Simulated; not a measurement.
## Single-point calculation of C$_{2}$H$_{6}$F$_{2}$OSi

C$_{2}$H$_{6}$F$_{2}$OSi, SMILES CC[Si](O)(F)F, computed with RKS wB97M-V/def2-TZVP.

Some settings of this run were made unusual or wrong on purpose. The geometry comes from this level: PBE0-D4/def2-TZVP. Figures and captions count atoms from 1; the log counts them from 0 in places.

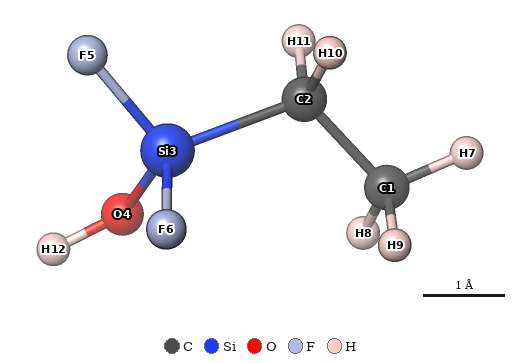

Figure 1. The structure (ball-and-stick view, seen at a tilt; atoms are numbered from 1 in the order of the input).

### Input
```yaml
crystal:
  periodic: [false, false, false]
  atoms:
    - {symbol: C, position_ang: [-0.286550, -0.949829, 1.268998]}
    - {symbol: C, position_ang: [0.705656, -0.564449, 0.171533]}
    - {symbol: Si, position_ang: [0.204406, 0.911159, -0.802270]}
    - {symbol: O, position_ang: [-1.216645, 0.632001, -1.532470]}
    - {symbol: F, position_ang: [1.309284, 1.290281, -1.881042]}
    - {symbol: F, position_ang: [0.085843, 2.200340, 0.123321]}
    - {symbol: H, position_ang: [0.057829, -1.828105, 1.818898]}
    - {symbol: H, position_ang: [-1.268103, -1.181869, 0.851025]}
    - {symbol: H, position_ang: [-0.418276, -0.139555, 1.989450]}
    - {symbol: H, position_ang: [1.693967, -0.359665, 0.596933]}
    - {symbol: H, position_ang: [0.845555, -1.393332, -0.530530]}
    - {symbol: H, position_ang: [-1.635965, 1.328021, -2.039946]}
basis:
  gaussian: {orbitals: def2-TZVP, final_grid: {core_spheres: 1, valence_spheres: 1, degree: 1}}
hamiltonian: {xc: {name: wB97M-V}}
output: {forces: true}
```

Command:
```bash
dft run in.yaml --threads 4 --pin off --events-out ev --progress --plain --max-ram 10444MiB
```

### The program's output
```
Functional definition: wB97M-V
  name "wB97M-V"
  cite "Mardirossian & Head-Gordon, J. Chem. Phys. 144, 214110 (2016) doi:10.1063/1.4952647"
  cite "Becke, J. Chem. Phys. 107, 8554 (1997) doi:10.1063/1.475007"
  cite "Vydrov & Van Voorhis, J. Chem. Phys. 133, 244103 (2010) doi:10.1063/1.3521275"
  # Of w^i u^j: cxij and so on, Table III.
  parameter omega = 0.3/bohr
  parameter cx = 0.15
  parameter cx01 = 1.007
  parameter cx10 = 0.259
  parameter css00 = 0.443
  parameter css04 = -1.437
  parameter css10 = -4.535
  parameter css20 = -3.390
  parameter css43 = 4.278
  parameter cos00 = 1.000
  parameter cos10 = 1.358
  parameter cos20 = 2.924
  parameter cos21 = -8.812
  parameter cos60 = -1.390
  parameter cos61 = 9.142
  parameter b = 6.0
  parameter c = 0.01
  gx(w, u) = 1 - cx + cx01*u + cx10*w
  gss(w, u) = css00 + css04*u^4 + css10*w + css20*w^2 + css43*w^4*u^3
  gos(w, u) = cos00 + cos10*w + (cos20 + cos21*u)*w^2 + (cos60 + cos61*u)*w^6
  exchange = spin_sum(e_x_unif_sr(omega)*gx(b97_w, b97_u_x)) + cx*exact_x_sr(omega) + exact_x_lr(omega)
  correlation = spin_sum(e_c_pw_mod_same_spin*gss(b97_w, b97_u_same))
      + integral(e_c_pw_mod_opposite_spin*gos(b97_w_opposite, b97_u_opposite)) + vv10(b, c)
1339 factors; their error is unknown
337 factors; integrals over basis functions are off by at most 8.2e-6 eV
mean field evaluation 1: about -17529.1676 eV, gradient 6.8e1 eV
mean field evaluation 2: about -17530.5024 eV, gradient 6.6e1 eV
mean field evaluation 4: about -17536.9910 eV, gradient 2.1e0 eV
mean field evaluation 8: about -17576.7257 eV, gradient 9.6e1 eV
mean field evaluation 16: about -17589.1600 eV, gradient 2.1e-1 eV
mean field -17589.16023365 eV, -646.3897162255 hartree, gradient 6.9e-5 eV, S^2 0.000000; 0 other end points of the search recorded, 0 dependent functions left out
the calculation of the forces begins
reference -17589.16043901 eV, -646.3897237726 hartree; 29, 29 occupied and 199, 199 virtual orbitals, 1339 factors
Total energy: -17589.16043901 eV, -646.3897237726 hartree
Atom 0 at    -0.286550    -0.949829     1.268998 Å, force     5.705203     3.924020     1.090917 eV/Å
Atom 1 at     0.705656    -0.564449     0.171533 Å, force   -11.145676    14.971962    11.873123 eV/Å
Atom 2 at     0.204406     0.911159    -0.802270 Å, force   -20.103905   103.275351   -22.896990 eV/Å
Atom 3 at    -1.216645     0.632001    -1.532470 Å, force    12.668019     1.394921    11.282699 eV/Å
Atom 4 at     1.309284     1.290281    -1.881042 Å, force    -1.496183    -5.859107     4.256186 eV/Å
Atom 5 at     0.085843     2.200340     0.123321 Å, force    10.804862  -119.425305   -13.292662 eV/Å
Atom 6 at     0.057829    -1.828105     1.818898 Å, force    -2.652324     5.127208     1.226454 eV/Å
Atom 7 at    -1.268103    -1.181869     0.851025 Å, force     2.274273     1.856576     2.442295 eV/Å
Atom 8 at    -0.418276    -0.139555     1.989450 Å, force    -0.568232     1.835298    -0.200616 eV/Å
Atom 9 at     1.693967    -0.359665     0.596933 Å, force    -2.217528     0.828614    -0.456197 eV/Å
Atom 10 at     0.845555    -1.393332    -0.530530 Å, force     0.303489     0.433054     1.953001 eV/Å
Atom 11 at    -1.635965     1.328021    -2.039946 Å, force     6.428002    -8.362593     2.721791 eV/Å
Dipole moment:     0.013611    -0.248507    -0.182458 e Å
```

### Outcome

```csv
quantity,value
outcome,converged
total energy,−17589.1604 eV
SCF solution under orbital rotations,stable
largest force (length of the vector),120.648 eV/Å
dipole moment,1.48 D
hardware,"4 threads of Arm Neoverse V2, 23 GiB of memory available, shared host"
wall time,15 s (CPU time 55 s)
peak memory,0.76 GiB
```

### Diagnosis

This input holds a deliberate fault: grid. The run converged all the same; its numbers are those of the faulty input and shouldn't be used.
